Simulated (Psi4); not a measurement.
**PH3 (phosphine) at HF/6-31G(d) (spherical functions)**

We compute a single-point energy of PH3 (phosphine). 

The results are computed with Psi4 1.11.

1 further run of the same task is left out (it didn't finish).

**Experimental background.**

NIST CCCBDB quotes, for the gas: dipole moment 0.58 D.

The runs below are set against these values where they give the same quantity.

## Step 1: The molecule

PH3 has 4 atoms, charge 0, and is taken as a singlet. SMILES: `P`. The coordinates come from a PBE0-D4/def2-TZVP relaxation.

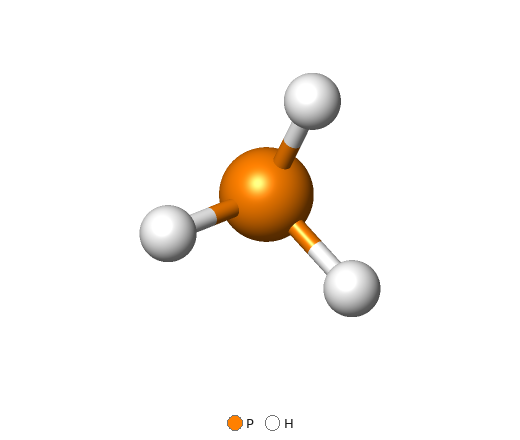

The structure, seen from a chosen angle (phosphorus orange, hydrogen white).

## Step 2: A single-point energy at HF/6-31G(d) (spherical functions)

The input, h3p.in:

```
memory 1.6 GB

molecule {
  0 1
  P      0.346000    -0.326500    -0.332800
  H      0.630900    -0.034000     1.027000
  H     -1.005500    -0.663000    -0.057200
  H      0.028700     1.023500    -0.636900
  symmetry c1
  no_reorient
  no_com
}

set basis 6-31G*
set reference rhf
set puream true
set e_convergence 1e-09
set d_convergence 1e-08
set scf_type pk

result, w = energy('scf', return_wfn=True)
oeprop(w, 'WIBERG_LOWDIN_INDICES', 'MAYER_INDICES', 'LOWDIN_CHARGES', title='SCF')
```

On the command line:

```sh
$ psi4 -i h3p.in -o h3p.out -n 1
```

h3p.out:

```text
[...]
  Running in c1 symmetry.
[...]
  Nuclear repulsion =   17.542621841641523
[...]
  Multiplicity = 1
[...]
  Nalpha       = 9
  Nbeta        = 9
[...]
    Number of basis functions: 24
[...]
   @RHF iter   1:  -342.41777039075561   -3.56470e-01   6.40302e-03 DIIS/ADIIS
[...]
   @RHF iter   9:  -342.44583137366658   -9.09495e-13   4.14676e-09 DIIS
[...]
    Orbital Energies [Eh]
    ---------------------
    Doubly Occupied:
       1A    -79.927946     2A     -7.487052     3A     -5.380084
       4A     -5.380084     5A     -5.378430     6A     -0.857657
       7A     -0.521624     8A     -0.521581     9A     -0.388586
[...]
  @RHF Final Energy:  -342.44583137366658
   => Energetics <=
    Nuclear Repulsion Energy =             17.5426218416415232
    One-Electron Energy =                -508.2908177491555080
    Two-Electron Energy =                 148.3023645338474239
    Total Energy =                       -342.4458313736665787
[...]
 Multipole Moments:
 ------------------------------------------------------------------------------------
     Multipole            Electronic (a.u.)      Nuclear  (a.u.)        Total (a.u.)
 ------------------------------------------------------------------------------------
 L = 1.  Multiply by 2.5417464519 to convert [e a0] to [Debye]
 Dipole X            :         -9.3363018            9.1540223           -0.1822795
 Dipole Y            :          8.8099996           -8.6379381            0.1720615
 Dipole Z            :          8.9796798           -8.8044230            0.1752568
 Magnitude           :                                                    0.3058527
[...]
```

It took 1.8 s on 1 thread of Intel Xeon Platinum 8488C (Sapphire Rapids), shared host; peak memory 0.18 GiB.

## Step 3: Summary of results

Level: HF/6-31G* (spherical functions).

```
     quantity          value
 total energy  -342.44583 Eh
dipole moment         0.78 D
  HOMO energy      -10.57 eV
  LUMO energy        4.48 eV
HOMO–LUMO gap       15.06 eV
```

**Reading.** The measured dipole moment is 0.58 D (NIST CCCBDB); the computed value is 0.20 D (34 %) too high.
